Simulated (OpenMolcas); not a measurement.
Lu⁺: multiconfigurational calculation

Lu⁺. Computed at this level: state-averaged CASSCF, active space 2 electrons in the shells 5d 6s, basis ANO-RCC-MB, DKH4 scalar Hamiltonian, spin-orbit coupling by RASSI with atomic mean-field integrals (OpenMolcas).

**The input**
```
&GATEWAY
Coord
1

Lu 0.0 0.0 0.0
Basis=ANO-RCC-MB
Group=XYZ
NoMove
AngMom=0.0 0.0 0.0
AMFI
&SEWARD
Relativistic=R04O02
&RASSCF
FileOrb=start.orb
Symmetry=1
Spin=3
nActEl=2 0 0
Inactive=15 19
Ras2=6 0
CIRoot=15 15 1
SDav=15
CIMx=300
Iter=120 100
PrWF=0.3
OrbListing=Nothing
MaxOrb=0
Atom
>>> COPY $Project.JobIph JOB001
&RASSCF
FileOrb=start.orb
Symmetry=1
Spin=1
nActEl=2 0 0
Inactive=15 19
Ras2=6 0
CIRoot=20 20 1
SDav=21
CIMx=300
Iter=120 100
PrWF=0.3
OrbListing=Nothing
MaxOrb=0
Atom
>>> COPY $Project.JobIph JOB002
&RASSI
NrOfJobIphs=2 15 20
1 2 3 4 5 6 7 8 9 10 11 12 13 14 15
1 2 3 4 5 6 7 8 9 10 11 12 13 14 15 16 17 18 19 20
IphNames
JOB001
JOB002
EJob
SpinOrbit
DIPRint=1.0
SOCoupling=1000.0
Subsets=2
MEES
Property=10
'ANGMOM' 1 'ANGMOM' 2 'ANGMOM' 3 'MLTPL  1' 1 'MLTPL  1' 2 'MLTPL  1' 3
'AMFI' 1 'AMFI' 2 'AMFI' 3 'MLTPL  2' 6
SOProperty=3
'ANGMOM' 1 'ANGMOM' 2 'ANGMOM' 3
```

The file start.orb holds starting orbitals from an earlier step. A driver script formed the levels outside the program, from RASSI's spin-orbit matrix and the active-space energies, averaged over the components of each term or state.

Hardware: 1 CPU thread, shared host.

Launched with:
```bash
OMP_NUM_THREADS=1 MOLCAS_MEM=2252 MOLCAS_PROJECT=a pymolcas a.inp > a.log  # once for each step of the input, in one work folder
```

**The program's output (extracts)**
```
--- SEWARD ---
Basis set label: LU.ANO-RCC...6S5P3D1F.

      Electronic valence basis set:
      ------------------
      Associated Effective Charge  71.000000 au
      Associated Actual Charge     71.000000 au
      Nuclear Model: Point charge

      Shell  nPrim  nBasis  Cartesian Spherical Contaminant
         s      25       6        X
         p      22       5        X
         d      15       3                 X
         f      11       1                 X
Relativistic=R04O02
                  Relativistic Douglas-Kroll-Hess integrals:
                    - DKH order of Hamiltonian: 4
                    - DKH order of Properties : 2
--- RASSCF ---
Wave function specifications:
      -----------------------------

      Number of closed shell electrons          68
      Number of electrons in active shells       2
      Max number of holes in RAS1 space          0
      Max nr of electrons in RAS3 space          0
      Number of inactive orbitals               34
      Number of active orbitals                  6
      Number of secondary orbitals               3
      Spin quantum number                      1.0
      State symmetry                             1
Orbital specifications:
      -----------------------

      Symmetry species                           1   2
                                                ag  au
      Frozen orbitals                            0   0
      Inactive orbitals                         15  19
      Active orbitals                            6   0
      RAS1 orbitals                              0   0
      RAS2 orbitals                              6   0
      RAS3 orbitals                              0   0
      Secondary orbitals                         0   3
      Deleted orbitals                           0   0
      Number of basis functions                 21  22
      Number of CSFs                            15
      Number of root(s) required                15
      Iter CI   SX   CI       RASSCF       Energy    max ROT     max BLB   max BLB  Level Ln srch  Step   QN
          iter iter root      energy       change     param      element    value   shift minimum  type update
 Nr of preliminary CI iterations:   1
      Total energies have been shifted. Add               -14000.00 au
        1   1    1    0  -558.98392665    0.00E+00   0.00E+00   15  21 1  1.70E-08   0.00   0.00    SX    NO
        2   1    1    0  -558.98392665   -1.27E-11   0.00E+00   15  21 1  1.70E-08   0.00   0.00    SX    NO
        3   1    1    0  -558.98392665   -1.82E-12   0.00E+00   15  21 1  1.70E-08   0.00   0.00    SX    NO
        4   1    1    0  -558.98392665    3.64E-12   0.00E+00   15  21 1  1.70E-08   0.00   0.00    SX    NO
      Convergence after  4 iterations
        5   1    1    0  -558.98392665   -5.46E-12   0.00E+00   15  21 1  1.70E-08   0.00   0.00    SX    NO
      Natural orbitals and occupation numbers for root  1
      sym 1:   0.000000   1.000000   0.000000   0.000000  -0.000000   1.000000
      Natural orbitals and occupation numbers for root  2
      sym 1:   0.000000   0.000000   1.000000   0.000000   0.000000   1.000000
      Natural orbitals and occupation numbers for root  3
      sym 1:   0.000000   0.000000   0.000000   0.000000   1.000000   1.000000
::    RASSCF root number  1 Total energy: -14559.04548949
::    RASSCF root number  2 Total energy: -14559.04548949
::    RASSCF root number  3 Total energy: -14559.04548949
::    RASSCF root number  4 Total energy: -14559.04548949
::    RASSCF root number  5 Total energy: -14559.04548949
::    RASSCF root number  6 Total energy: -14558.96221760
::    RASSCF root number  7 Total energy: -14558.96221760
::    RASSCF root number  8 Total energy: -14558.96221760
::    RASSCF root number  9 Total energy: -14558.96221760
::    RASSCF root number 10 Total energy: -14558.96221760
::    RASSCF root number 11 Total energy: -14558.96221760
::    RASSCF root number 12 Total energy: -14558.96221760
::    RASSCF root number 13 Total energy: -14558.93197639
::    RASSCF root number 14 Total energy: -14558.93197639
::    RASSCF root number 15 Total energy: -14558.93197639
--- RASSCF ---
Wave function specifications:
      -----------------------------

      Number of closed shell electrons          68
      Number of electrons in active shells       2
      Max number of holes in RAS1 space          0
      Max nr of electrons in RAS3 space          0
      Number of inactive orbitals               34
      Number of active orbitals                  6
      Number of secondary orbitals               3
      Spin quantum number                      0.0
      State symmetry                             1
Orbital specifications:
      -----------------------

      Symmetry species                           1   2
                                                ag  au
      Frozen orbitals                            0   0
      Inactive orbitals                         15  19
      Active orbitals                            6   0
      RAS1 orbitals                              0   0
      RAS2 orbitals                              6   0
      RAS3 orbitals                              0   0
      Secondary orbitals                         0   3
      Deleted orbitals                           0   0
      Number of basis functions                 21  22
      Number of CSFs                            21
      Number of root(s) required                20
      Iter CI   SX   CI       RASSCF       Energy    max ROT     max BLB   max BLB  Level Ln srch  Step   QN
          iter iter root      energy       change     param      element    value   shift minimum  type update
 Nr of preliminary CI iterations:   1
      Total energies have been shifted. Add               -14000.00 au
        1   1    2    0  -558.95576235    0.00E+00   1.16E-03   15  21 1 -5.13E-03*  0.00   0.00    SX    NO
        2   1    2    0  -558.95576904   -6.69E-06*  1.22E-04   15  21 1 -5.40E-04*  0.00   0.00    SX    NO
        3   1    2    0  -558.95576912   -7.45E-08*  1.30E-05   15  21 1 -5.75E-05   0.00   0.00    SX    NO
        4   1    2    0  -558.95576912   -8.39E-10   1.39E-06   15  21 1 -6.15E-06   0.00   0.00    SX    NO
      Convergence after  4 iterations
        5   1    2    0  -558.95576912   -2.55E-11   1.39E-06   15  21 1 -6.58E-07   0.00   0.00    SX    NO
      Natural orbitals and occupation numbers for root  1
      sym 1:   0.014189   0.014189   0.014189   0.014189   0.014189   1.929057
      Natural orbitals and occupation numbers for root  2
      sym 1:   0.005748   0.058777   0.000788   0.073181   1.003839   0.857667
      Natural orbitals and occupation numbers for root  3
      sym 1:   0.000004   0.938633   0.065878   0.000027   0.066864   0.928594
::    RASSCF root number  1 Total energy: -14559.09781384
::    RASSCF root number  2 Total energy: -14559.02084290
::    RASSCF root number  3 Total energy: -14559.02084290
::    RASSCF root number  4 Total energy: -14559.02084290
::    RASSCF root number  5 Total energy: -14559.02084290
::    RASSCF root number  6 Total energy: -14559.02084290
::    RASSCF root number  7 Total energy: -14558.92283306
::    RASSCF root number  8 Total energy: -14558.92283306
::    RASSCF root number  9 Total energy: -14558.92283306
::    RASSCF root number 10 Total energy: -14558.92283306
::    RASSCF root number 11 Total energy: -14558.92283306
::    RASSCF root number 12 Total energy: -14558.92283306
::    RASSCF root number 13 Total energy: -14558.92283306
::    RASSCF root number 14 Total energy: -14558.92283306
::    RASSCF root number 15 Total energy: -14558.92283306
::    RASSCF root number 16 Total energy: -14558.92157129
::    RASSCF root number 17 Total energy: -14558.92157129
::    RASSCF root number 18 Total energy: -14558.92157129
::    RASSCF root number 19 Total energy: -14558.92157129
::    RASSCF root number 20 Total energy: -14558.92157129
--- RASSI ---
SPIN-FREE ENERGIES:
  (Shifted by EMIN (a.u.) =     -14559.0978138372)

 SF State       Relative EMIN(au)   Rel lowest level(eV)    D:o, cm**(-1)      L_eff

    16             0.0000000000        0.0000000000              0.0000         0.0
     2             0.0523243488        1.4238180647          11483.8672         2.0
     3             0.0523243488        1.4238180647          11483.8672         2.0
     4             0.0523243488        1.4238180647          11483.8672         2.0
     5             0.0523243488        1.4238180647          11483.8672         2.0
     1             0.0523243488        1.4238180647          11483.8672         2.0
    17             0.0769709377        2.0944859155          16893.1682         2.0
    18             0.0769709377        2.0944859155          16893.1682         2.0
    19             0.0769709377        2.0944859155          16893.1682         2.0
    20             0.0769709377        2.0944859155          16893.1682         2.0
    21             0.0769709377        2.0944859155          16893.1682         2.0
    12             0.1355962402        3.6897616663          29759.9348         3.0
     6             0.1355962402        3.6897616663          29759.9348         3.0
     7             0.1355962402        3.6897616663          29759.9348         3.0
     8             0.1355962402        3.6897616663          29759.9348         3.0
     9             0.1355962402        3.6897616663          29759.9348         3.0
    10             0.1355962402        3.6897616663          29759.9348         3.0
    11             0.1355962402        3.6897616663          29759.9348         3.0
    13             0.1658374443        4.5126667500          36397.1119         1.0
    14             0.1658374443        4.5126667500          36397.1119         1.0
    15             0.1658374443        4.5126667500          36397.1119         1.0
    22             0.1749807779        4.7614695323          38403.8417         4.0
    23             0.1749807779        4.7614695323          38403.8417         4.0
    24             0.1749807779        4.7614695323          38403.8417         4.0
    25             0.1749807779        4.7614695323          38403.8417         4.0
    26             0.1749807779        4.7614695323          38403.8417         4.0
    27             0.1749807779        4.7614695323          38403.8417         4.0
    28             0.1749807779        4.7614695323          38403.8417         4.0
    29             0.1749807779        4.7614695323          38403.8417         4.0
    30             0.1749807779        4.7614695323          38403.8417         4.0
    31             0.1762425435        4.7958039241          38680.7673         2.0
    32             0.1762425435        4.7958039241          38680.7673         2.0
    33             0.1762425435        4.7958039241          38680.7673         2.0
    34             0.1762425435        4.7958039241          38680.7673         2.0
    35             0.1762425435        4.7958039241          38680.7673         2.0
     Dipole printing threshold changed to   1.00000000E+00
Eigenvalues of complex Hamiltonian:
   -----------------------------------
  (Shifted by EMIN (a.u.) =     -14559.0978138372)

 SO State       Relative EMIN(au)   Rel lowest level(eV)    D:o, cm**(-1)     J-value

     1            -0.0000262621        0.0000000000              0.0000         0.0
     2             0.0456312601        1.2424044720          10020.6679         0.8
     3             0.0456312601        1.2424044720          10020.6679         0.8
     4             0.0456312601        1.2424044720          10020.6679         0.7
     5             0.0491465039        1.3380591294          10792.1747         1.7
     6             0.0491465039        1.3380591294          10792.1747         1.6
     7             0.0491465039        1.3380591294          10792.1747         1.1
     8             0.0491465039        1.3380591294          10792.1747         1.5
     9             0.0491465039        1.3380591294          10792.1747         1.9
    10             0.0567864079        1.5459515080          12468.9398         2.4
    11             0.0567864079        1.5459515080          12468.9398         2.6
    12             0.0567864079        1.5459515080          12468.9398         2.0
    13             0.0567864079        1.5459515080          12468.9398         1.9
    14             0.0567864079        1.5459515080          12468.9398         2.9
    15             0.0567864079        1.5459515080          12468.9398         2.4
    16             0.0567864079        1.5459515080          12468.9398         2.4
    17             0.0776557590        2.1138354805          17049.2329         1.2
    18             0.0776557590        2.1138354805          17049.2329         1.9
    19             0.0776557590        2.1138354805          17049.2329         1.8
    20             0.0776557590        2.1138354805          17049.2329         1.8
    21             0.0776557590        2.1138354805          17049.2329         1.1
    22             0.1260139440        3.4297287313          27662.6278         1.8
    23             0.1260139440        3.4297287313          27662.6278         1.6
    24             0.1260139440        3.4297287313          27662.6278         1.7
    25             0.1260139440        3.4297287313          27662.6278         1.6
    26             0.1260139440        3.4297287313          27662.6278         1.1
    27             0.1333652107        3.6297668880          29276.0443         2.5
    28             0.1333652107        3.6297668880          29276.0443         2.8
    29             0.1333652107        3.6297668880          29276.0443         1.9
    30             0.1333652107        3.6297668880          29276.0443         2.5
    31             0.1333652107        3.6297668880          29276.0443         2.6
    32             0.1333652107        3.6297668880          29276.0443         2.0
    33             0.1333652107        3.6297668880          29276.0443         2.4
    34             0.1416910600        3.8563247898          31103.3570         3.4
    35             0.1416910600        3.8563247898          31103.3570         3.2
    36             0.1416910600        3.8563247898          31103.3570         3.0
    37             0.1416910600        3.8563247898          31103.3570         3.5
    38             0.1416910600        3.8563247898          31103.3570         3.7
    39             0.1416910600        3.8563247898          31103.3570         3.8
    40             0.1416910600        3.8563247898          31103.3570         1.8
    41             0.1416910600        3.8563247898          31103.3570         3.5
Weights of the five most important spin-orbit-free states for each spin-orbit state.

 SO State  Total energy (au)           Spin-free states, spin, and weights
 -------------------------------------------------------------------------------------------------------
    1        -0.000026      16 0.0  0.9998   13 1.0  0.0001   14 1.0  0.0001   15 1.0  0.0001    3 1.0  0.0000
    2         0.045631       3 1.0  0.2678    1 1.0  0.2141    2 1.0  0.1992    4 1.0  0.1785    5 1.0  0.1405
    3         0.045631       1 1.0  0.3051    5 1.0  0.2587    2 1.0  0.1587    4 1.0  0.1582    3 1.0  0.1194
    4         0.045631       4 1.0  0.2633    2 1.0  0.2421    3 1.0  0.2129    5 1.0  0.2008    1 1.0  0.0808
    5         0.049147       5 1.0  0.4695    4 1.0  0.2045    3 1.0  0.1453    2 1.0  0.1384   18 0.0  0.0230
    6         0.049147       1 1.0  0.5091    4 1.0  0.2611    3 1.0  0.1024    2 1.0  0.0551    5 1.0  0.0402
    7         0.049147       3 1.0  0.3967    5 1.0  0.2231    1 1.0  0.1632    2 1.0  0.1616    4 1.0  0.0234
    8         0.049147       4 1.0  0.3842    3 1.0  0.2805    5 1.0  0.2217    1 1.0  0.0437    2 1.0  0.0377
    9         0.049147       2 1.0  0.5751    1 1.0  0.2417    4 1.0  0.0947    3 1.0  0.0429   20 0.0  0.0191
   10         0.056786       5 1.0  0.4106    4 1.0  0.2183    1 1.0  0.2027    2 1.0  0.1285    3 1.0  0.0399
   11         0.056786       2 1.0  0.4310    3 1.0  0.4169    1 1.0  0.0931    5 1.0  0.0378    4 1.0  0.0212
   12         0.056786       5 1.0  0.4177    4 1.0  0.3242    1 1.0  0.1309    3 1.0  0.0754    2 1.0  0.0518
```

**Spin-orbit levels, grouped by J and assigned**

```tsv
Configuration	Level	E (cm⁻¹)	LS purity (%)	Landé g
6s²	¹S₀	0	100	–
5d 6s	³D₁	10,020	100	0.499
5d 6s	³D₂	10,790	97	1.162
5d 6s	³D₃	12,470	100	1.334
5d 6s	¹D₂	17,050	96	1.005
5d²	³F₂	27,660	98	0.673
5d²	³F₃	29,280	100	1.084
5d²	³F₄	31,100	98	1.246
5d²	³P₀	35,430	100	–
5d²	³P₁	35,910	100	1.501
5d²	³P₂	36,270	80	1.400
5d²	¹G₄	38,540	98	1.004
5d²	¹D₂	39,510	79	1.096
```

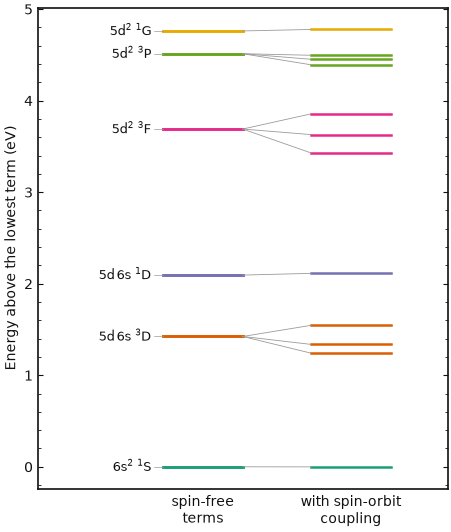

Fig. 1: Terms of Lu II (Lu⁺) without and with spin-orbit coupling; the J values are left off. 6s² ¹S (at 0) gives the one level J = 0; 5d 6s ³D (at 1.42 eV) splits over 0.304 eV into J = 1, 2, 3 from the bottom up (normal); 5d 6s ¹D (at 2.09 eV) gives the one level J = 2; 5d² ³F (at 3.69 eV) splits over 0.427 eV into J = 2, 3, 4 from the bottom up (normal); 5d² ³P (at 4.51 eV) splits over 0.104 eV into J = 0, 1, 2 from the bottom up (normal); 5d² ¹G (at 4.76 eV) gives the one level J = 4. The ground level lies 0.000715 eV below the lowest term.

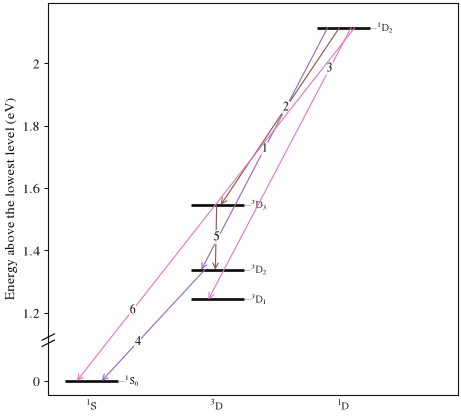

Fig. 2: Levels of Lu⁺ with 6 numbered transitions. Rates are at computed energies.

| No. | Upper | Lower | Type | λ (vacuum) | A (s⁻¹) |
| --- | --- | --- | --- | --- | --- |
| 1 | 5d 6s ¹D₂ | 5d 6s ³D₂ | M1 | 1600 nm | 0.034 |
| 2 | 5d 6s ¹D₂ | 5d 6s ³D₃ | M1 | 2.18 µm | 0.077 |
| 3 | 5d 6s ¹D₂ | 5d 6s ³D₁ | M1 | 1420 nm | 0.27 |
| 4 | 5d 6s ³D₂ | 6s² ¹S₀ | E2 | 927 nm | 0.022 |
| 5 | 5d 6s ³D₃ | 5d 6s ³D₂ | M1 | 5.96 µm | 0.082 |
| 6 | 5d 6s ¹D₂ | 6s² ¹S₀ | E2 | 587 nm | 6.7 |

Line 6 has the largest rate; it falls in the visible region.

**Summary**

```
                                 quantity                                      value
                                  outcome                                  converged
                             lowest level                                    6s² ¹S₀
                      first excited level  5d 6s ³D₁, 10,021 cm⁻¹ (measured: 11,796)
      energy of the lowest spin-free term                       −14559.09781 hartree
    energy of the lowest spin-orbit level                       −14559.09784 hartree
largest spread among components of a term                                   0.0 cm⁻¹
                                wall time                                       13 s
```

**Remarks**

Without dynamic correlation the gaps between configurations can be off by an electronvolt or more. Limits: single d shell misplaces d against s configurations; spin-free states above about 53,000 cm⁻¹ are left out of the spin-orbit step; only configurations of the active space are included.
